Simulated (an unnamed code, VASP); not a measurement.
# Sr2CuO3 in two plane-wave programs

One calculation is typed for both programs; each brings its own data sets and cutoff. How far apart do they land?

Main program and level: unnamed code; plane waves, with VASP 6.6.1 beside it; band structure at PBE, band structure at r2SCAN and band structure at LDA, DFT+U.

**1. The starting structure**

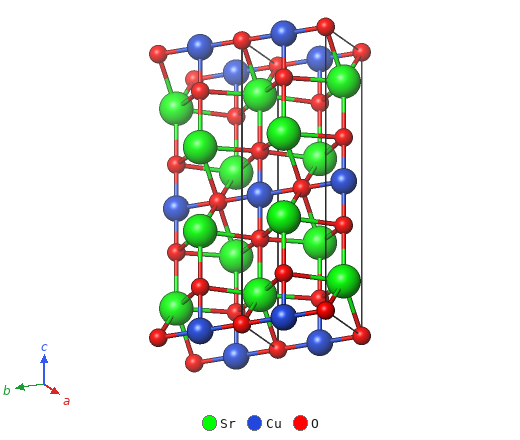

The starting structure, seen from a free direction (strontium green, copper blue, oxygen red). 1×2×1 cells are drawn. This picture shows the conventional cell, with its axes. Some periodic images of atoms are drawn too.

**2. The unnamed code: band structure, PBE**

The unnamed code runs on its default PAW (the set named soft_2) files.

Levels along a path test the potential and the projectors away from the mesh points.

The input, input.yaml:

```yaml
crystal:
  lattice:
    - [-1.7516, 1.95795, 6.35815]
    - [1.7516, -1.95795, 6.35815]
    - [1.7516, 1.95795, -6.35815]
  atoms:
    - { symbol: Sr, position: [0.8521, 0.3521, 0.5] }
    - { symbol: Sr, position: [0.1479, 0.6479, 0.5] }
    - { symbol: Cu, position: [0.5, 0.0, 0.5], spin: 0.6 }
    - { symbol: O, position: [0.6547, 0.1547, 0.5] }
    - { symbol: O, position: [0.3453, 0.8453, 0.5] }
    - { symbol: O, position: [0.0, 0.0, 0.0] }
hamiltonian:
  xc: pbe
  pseudopotentials: { kind: paw }
magnetization:
  spin_polarized: true
kpoints:
  mp_grid: { grid: [8, 8, 8] }
  band_path:
    path:
      - [0.0, 0.0, 0.0]
      - [-0.11527, 0.11527, 0.11527]
      - [-0.26897, 0.26897, 0.26897]
      - [-0.33363, 0.33363, 0.20432]
      - [-0.46294, 0.46294, 0.07501]
      - [-0.49594, 0.49594, 0.03658]
      - [-0.49865, 0.49865, 0.01219]
      - [-0.5, 0.5, 0.0]
      - [-0.64286, 0.35714, 0.14286]
      - [-0.75, 0.25, 0.25]
      - [-0.64286, 0.14286, 0.35714]
      - [-0.5, 0.0, 0.5]
      - [-0.56601, -0.07685, 0.56601]
      - [-0.69802, -0.23055, 0.69802]
      - [-0.69802, -0.30198, 0.69802]
      - [-0.56601, -0.43399, 0.56601]
      - [-0.5, -0.5, 0.5]
      - [-0.21429, -0.21429, 0.21429]
      - [0.0, 0.0, 0.0]
      - [-0.1173, 0.1173, -0.1173]
      - [-0.27371, 0.27371, -0.27371]
      - [-0.33836, 0.19551, -0.19551]
      - [-0.46767, 0.0391, -0.0391]
      - [-0.53571, 0.03571, 0.03571]
      - [-0.67857, 0.17857, 0.17857]
      - [-0.50473, 0.50473, -0.04268]
      - [-0.37272, 0.37272, -0.1747]
      - [-0.27371, 0.27371, -0.27371]
      - [-0.62931, -0.37069, 0.37069]
      - [-0.5, -0.5, 0.5]
    npoints: 1
scf:
  occupations: { method: gaussian, width: 0.03 }
  n_extra_bands: 11
output:
  forces: true
  stress: true
  eigenvalues: true
```

Command:

```
dft run input.yaml --threads 4 --pin off --max-ram 9216MiB --backend cpu --events-out ev --progress --plain --runs-dir out
```

Numbers of over 12 decimals in the logs are rounded to 6 here.

Log:

```text
basis.fft_grid_basis auto: the FFT boxes are laid along the combinations [[1, 0, 1], [0, 1, 1], [0, 0, 1]] of the cell's own vectors, 3.916, 3.503 and 6.880 Å long. The dense box has 27×24×48 points. Along the cell's own vectors, as sized, it would have 48×48×48, 3.56 times as many. Of the 8 symmetry operations that the crystal satisfies within crystal.symmetry.tolerance (time reversal apart; of a slab, those that ke [...]
scf.n_extra_bands = 11 over 29 filled bands (N_el = 57.0): the run solves 40 bands
Engine: dft, aarch64-unknown-linux-gnu
Pseudopotentials: kind: paw
Pseudopotential: Sr, paw, valence charge 10, recommended cutoff 420 eV (normal), Sr.paw
Pseudopotential: Cu, paw, valence charge 19, recommended cutoff 420 eV (normal), Cu.paw
Pseudopotential: O, paw, valence charge 6, recommended cutoff 420 eV (normal), O.paw
Functional definition: PBE
  parameter kappa = 0.804
  parameter beta = 0.066725
  exchange = pbe_x(kappa = kappa, mu = beta*pi^2/3)
  correlation = pbe_c(beta = beta)
Crystal: 6 atoms, lattice volume = 87.222 Å³
Basis set: ecut = 420 eV, 1719 PW (Γ), FFT grids on a1+a3, a2+a3, a3, exchange–correlation on 54×48×96 points (8 copies of the dense FFT grid, shifted against one another)
Bands: 40, of which v1, the nominal top of the filled ones, is band 29 counted from 1 (28 counted from 0)
Symmetry: 8 space group operations
Space group: Immm (ITA 71), of the structure as read, at distance tolerance 4.4e-5 Å
Magnetic group: BNS 71.533 (UNI 631), of the structure as read, at distance tolerance 4.4e-5 Å
k-points: 95 of 512
Non-local potential: Sr, projectors of the file, l = 0: 3, l = 1: 2, l = 2: 2
Non-local potential: Cu, projectors of the file, l = 0: 3, l = 1: 2, l = 2: 3, l = 3: 1
Non-local potential: O, projectors of the file, l = 0: 2, l = 1: 2, l = 2: 1
PAW form: soft (Blöchl's): semilocal exchange-correlation on the pseudo side does not see the compensation charge
PAW one-centre angular grid: Sr, 110 points (default); XC on 64 Gauss nodes
PAW one-centre angular grid: Cu, 590 points (default); XC on 64 Gauss nodes
PAW one-centre angular grid: O, 110 points (default); XC on 64 Gauss nodes
Initial density: superposition of atomic densities (chi_scale 0.1, normalization cell, long waves kept (reshape's long-wave potential 0.07 eV rms))
Starting moments: Σ|m| = 0.6 μB on 1 of 6 sites
Initial wavefunctions: pseudopotential atomic-orbital guess
Functional: x = pbe(κ = 0.804, μ = 0.219515), c = pbe(β = 0.066725)
SCF iter   1: F=—  HF=-15423.929051 eV  |F-HF|=—  |Δ(HF+E_count)|=         —  Δρ=9.54e-2 (↑9.54e-2 ↓6.35e-2)  dr2=2.28e1  dr2_m=2.86e-1  M=0.172 μB ∫|m|=0.261 μB  β_m=0.30  ethr=3.10e-3  ⟨swp⟩=7.7  Hψ=38989  notcnv=0  defer=16
preconditioner: auto → Kerker (q_TF=auto, 2.542 Å⁻¹)  [metal: Δε(μ)=0.016 eV  Ē_g=13.653 eV  σ=0.030 eV  W_gap=0.29  n_scr=24 (ndim 8)  ℏωp=26.7 eV  f_vac=0.000  D(μ)=3.03/eV (n_scr^D=24)]
spin=Collinear: Kerker preconditioning applied to the charge; magnetization (m = ρ↑ − ρ↓) channel mixes plain (no charge-response kernel on spin).
SCF iter   2: F=—  HF=-15422.349432 eV  |F-HF|=—  |Δ(HF+E_count)|=    1.58e0  Δρ=4.34e-2 (↑2.46e-2 ↓4.34e-2)  dr2=3.43e0  dr2_m=2.05e-1  M=0.242 μB ∫|m|=0.268 μB  β_m=0.30  ethr=3.10e-3  ⟨swp⟩=3.0  Hψ=16273  notcnv=0  defer=1016
preconditioner: auto → Resta (q_TF=auto, 2.542 Å⁻¹)  ε∞=4.5  [insulator: Δε(μ)=0.057 eV  Ē_g=14.296 eV  σ=0.030 eV  W_gap=0.78  n_scr=24 (ndim 8)  ℏωp=26.7 eV  f_vac=0.000  D(μ)=0.48/eV (n_scr^D=2)  ε∞_Penn≈4.5]
spin=Collinear: Resta preconditioning applied to the charge; magnetization (m = ρ↑ − ρ↓) channel mixes plain (no charge-response kernel on spin).
SCF iter   3: F=—  HF=-15421.500538 eV  |F-HF|=—  |Δ(HF+E_count)|=   8.49e-1  Δρ=2.58e-2 (↑2.58e-2 ↓1.53e-2)  dr2=2.35e0  dr2_m=6.89e-2  M=0.250 μB ∫|m|=0.287 μB  β_m=0.30  ethr=3.10e-3  ⟨swp⟩=2.5  Hψ=15732  notcnv=0  defer=995
SCF iter   4: F=—  HF=-15421.047959 eV  |F-HF|=—  |Δ(HF+E_count)|=   4.53e-1  Δρ=1.42e-2 (↑1.42e-2 ↓8.69e-3)  dr2=6.00e-1  dr2_m=4.68e-2  M=0.250 μB ∫|m|=0.282 μB  β_m=0.30  ethr=3.10e-3  ⟨swp⟩=2.3  Hψ=9836  notcnv=0  defer=985
SCF iter   5: F=—  HF=-15420.923737 eV  |F-HF|=—  |Δ(HF+E_count)|=   1.24e-1  Δρ=1.49e-2 (↑4.90e-3 ↓1.49e-2)  dr2=1.59e-1  dr2_m=4.02e-2  M=0.250 μB ∫|m|=0.275 μB  β_m=0.30  ethr=1.05e-3  ⟨swp⟩=3.4  Hψ=14199  notcnv=0  defer=975
SCF iter   6: F=—  HF=-15420.935623 eV  |F-HF|=—  |Δ(HF+E_count)|=   1.19e-2  Δρ=8.61e-3 (↑2.92e-3 ↓8.61e-3)  dr2=3.90e-2  dr2_m=2.04e-2  M=0.250 μB ∫|m|=0.275 μB  β_m=0.30  ethr=2.79e-4  ⟨swp⟩=2.1  Hψ=9530  notcnv=0  defer=970
SCF iter   7: F=—  HF=-15420.937708 eV  |F-HF|=—  |Δ(HF+E_count)|=   2.08e-3  Δρ=4.63e-3 (↑2.95e-3 ↓4.63e-3)  dr2=6.19e-3  dr2_m=1.10e-2  M=0.250 μB ∫|m|=0.275 μB  β_m=0.30  ethr=6.85e-5  ⟨swp⟩=2.3  Hψ=9868  notcnv=0  defer=970
SCF iter   8: F=—  HF=-15420.938244 eV  |F-HF|=—  |Δ(HF+E_count)|=   5.36e-4  Δρ=2.98e-3 (↑2.98e-3 ↓2.40e-3)  dr2=7.46e-4  dr2_m=5.63e-3  M=0.250 μB ∫|m|=0.276 μB  β_m=0.30  ethr=1.09e-5  ⟨swp⟩=2.0  Hψ=9844  notcnv=0  defer=970
Mixer restart at iter 8: flushing history
spin-set hold released at iteration 8 (site moments contracting): the magnetisation degrees of freedom join the quasi-Newton model from the next iteration; the mixer history was flushed
SCF iter   9: F=—  HF=-15420.939000 eV  |F-HF|=—  |Δ(HF+E_count)|=   7.56e-4  Δρ=2.37e-3 (↑2.37e-3 ↓1.62e-3)  dr2=5.01e-4  dr2_m=3.08e-3  M=0.250 μB ∫|m|=0.276 μB  β_m=0.65  ethr=1.31e-6  ⟨swp⟩=1.9  Hψ=7842  notcnv=0  defer=970
SCF iter  10: F=—  HF=-15420.940395 eV  |F-HF|=—  |Δ(HF+E_count)|=   1.39e-3  Δρ=9.83e-4 (↑6.71e-4 ↓9.83e-4)  dr2=1.49e-3  dr2_m=2.55e-5  M=0.250 μB ∫|m|=0.276 μB  β_m=0.49  ethr=8.79e-7  ⟨swp⟩=2.0  Hψ=12469  notcnv=0  defer=970
SCF iter  11: F=—  HF=-15420.940046 eV  |F-HF|=—  |Δ(HF+E_count)|=   3.49e-4  Δρ=2.05e-4 (↑1.85e-4 ↓2.05e-4)  dr2=8.99e-5  dr2_m=3.42e-6  M=0.250 μB ∫|m|=0.276 μB  β_m=0.51  ethr=8.79e-7  ⟨swp⟩=2.0  Hψ=12264  notcnv=0  defer=970
SCF iter  12: F=—  HF=-15420.939963 eV  |F-HF|=—  |Δ(HF+E_count)|=   8.23e-5  Δρ=6.66e-5 (↑3.90e-5 ↓6.66e-5)  dr2=4.49e-6  dr2_m=1.14e-6  M=0.250 μB ∫|m|=0.276 μB  β_m=0.58  ethr=1.58e-7  ⟨swp⟩=2.1  Hψ=8830  notcnv=0  defer=968
SCF iter  13: F=—  HF=-15420.939968 eV  |F-HF|=—  |Δ(HF+E_count)|=   4.77e-6  Δρ=5.46e-5 (↑3.18e-5 ↓5.46e-5)  dr2=3.92e-6  dr2_m=3.99e-7  M=0.250 μB ∫|m|=0.276 μB  β_m=0.79  ethr=7.88e-9  ⟨swp⟩=2.0  Hψ=10081  notcnv=0  defer=968
SCF iter  14: F=—  HF=-15420.939970 eV  |F-HF|=—  |Δ(HF+E_count)|=   2.19e-6  Δρ=3.42e-5 (↑2.50e-5 ↓3.42e-5)  dr2=2.15e-6  dr2_m=4.57e-8  M=0.250 μB ∫|m|=0.276 μB  β_m=0.73  ethr=6.88e-9  ⟨swp⟩=2.0  Hψ=9042  notcnv=0  defer=968
SCF iter  15: F=—  HF=-15420.939970 eV  |F-HF|=—  |Δ(HF+E_count)|=   1.78e-7  Δρ=7.78e-6 (↑6.46e-6 ↓7.78e-6)  dr2=1.20e-7  dr2_m=4.65e-10  M=0.250 μB ∫|m|=0.276 μB  β_m=0.63  ethr=3.78e-9  ⟨swp⟩=2.0  Hψ=9181  notcnv=0  defer=968
SCF iter  16: F=—  HF=-15420.939970 eV  |F-HF|=—  |Δ(HF+E_count)|=   1.71e-9  Δρ=3.55e-6 (↑1.99e-6 ↓3.55e-6)  dr2=1.93e-8  dr2_m=7.14e-10  M=0.250 μB ∫|m|=0.276 μB  β_m=0.81  ethr=1.75e-10  ⟨swp⟩=12.2  Hψ=35298  notcnv=0
SCF iter  17: F=-15420.939970 eV  HF=-15420.939970 eV  |F-HF|=3.18e-10  |Δ(HF+E_count)|=   1.56e-8  Δρ=5.98e-7 (↑3.80e-7 ↓5.98e-7)  dr2=7.22e-10  dr2_m=7.32e-11  M=0.250 μB ∫|m|=0.276 μB  ethr=3.38e-11  ⟨swp⟩=3.0  Hψ=17523  notcnv=0
SCF 1 converged in 17 iterations: F = -15420.939970 eV  dr2 = 7.22e-10
  greatest PAW one-centre occupation: 1.000 electrons in one spin orbital (limit 2), on the Cu atom at site 2 (counted from 0), in its partial waves of l = 0
NSCF: frozen V_eff on 30 k-points
SCF converged after 17 iterations
Magnetization: 0.2498 μB (28.6249 up, 28.3751 down)
Absolute magnetization: 0.2739 μB (∫|ρ↑−ρ↓|, with the PAW one-centre terms)
Spin contamination: 0.0005 ħ² per cell (⟨S²⟩ above its minimum at these occupations)
Per-site moments (μB) at R_I (Å): [(0.000486756, 1.035457), (0.000486756, 1.035457), (0.142552, 0.807654375), (0.026207, 0.811475), (0.026207, 0.811475), (0.047470, 0.807654375)]
Free energy (F): -15420.939970 eV
Harris-Foulkes:  -15420.939970 eV  (|F-HF|=3.18e-10)
Internal energy: -15420.939958 eV  (E = F + TS)
E sigma→0 (E₀):  -15420.939964 eV
Entropy (-TS):   -0.000013 eV (-0.002 meV/atom)
Fermi energy:    10.309415 eV
--- Per-component energies (eV) ---
  E_band       = -572.733655
  E_kinetic    = 1318.165795
  E_local      = -8074.673391  (includes V_loc(G=0)·N_el)
  E_nonlocal   = 936.463050
  E_hartree    = 3303.546064
  E_xc         = -661.215182
  E_vxc        = -726.963422  (∫ρ·V_xc dr)
  E_paw        = -7522.253593  (= ΣΔE_a)
  E_vpaw       = -632.825421  (= ΣTr[D̂ρ^β])
  E_aug_tail   = 0.007673  (compensation charges beyond the density's cutoff)
  E_ewald      = -4720.980375
  E_smearing   = -0.000013  (= −TS)
  E_closure    = -0.000000  (closes the sum)
  Σ components = -15420.939970   (vs F -15420.939970, Δ=0.00e0)
--- Forces (eV/Å), atoms counted from 1 ---
  atom   1  Sr     0.00000000    -0.00000000     0.15407620
  atom   2  Sr    -0.00000000     0.00000000    -0.15407620
  atom   3  Cu     0.00000000     0.00000000     0.00000000
  atom   4  O      0.00000000    -0.00000000     0.07183854
  atom   5  O     -0.00000000     0.00000000    -0.07183854
  atom   6  O      0.00000000     0.00000000    -0.00000000
  max |Σ_I F_I| component: 1.39e-17 eV/Å
--- Stress (GPa, compression-positive) ---
        2.251793      -0.000000       0.000000
       -0.000000       3.095686      -0.000000
        0.000000      -0.000000       1.178882
  P = ⅓ Tr σ = 2.1755 GPa (21.755 kbar)
--- Band table (eV; the first three rows and the last of 190) ---
  k-point 0 ↑: bands = [... 25 lower, 8.5642, 8.6989, 8.7101, 8.9059, 11.8866, 13.4077, 14.1296, 15.8153, ... 7 higher]
  k-point 1 ↑: bands = [... 25 lower, 8.3821, 8.5486, 8.7455, 9.3268, 12.4042, 13.9282, 14.7309, 15.7966, ... 7 higher]
  k-point 2 ↑: bands = [... 25 lower, 8.3615, 8.5048, 8.7057, 10.1537, 13.1490, 14.7036, 15.0515, 16.1069, ... 7 higher]
  k-point 94 ↓: bands = [... 25 lower, 8.3599, 8.9567, 9.0134, 9.0850, 12.5890, 14.0770, 14.1519, 15.1718, ... 7 higher]
```

Wall time 22 s (4 threads of Arm Neoverse V1, shared host); peak memory 0.71 GiB; 84 s of CPU time.

[end of part 1 of 3]

[Lines on the potential files, build, host, timing and source positions are cut from VASP's logs without a mark.]

[Logs are printed without paths, hosts, clocks, repeated set-up lines and the standing remarks that a program may print on its own settings, such as how far it seeks lower states.]

[Hosts, paths, dates, database ids (printed as entryN), source tags and the programs' standing remarks are cut or masked in the printed files.]
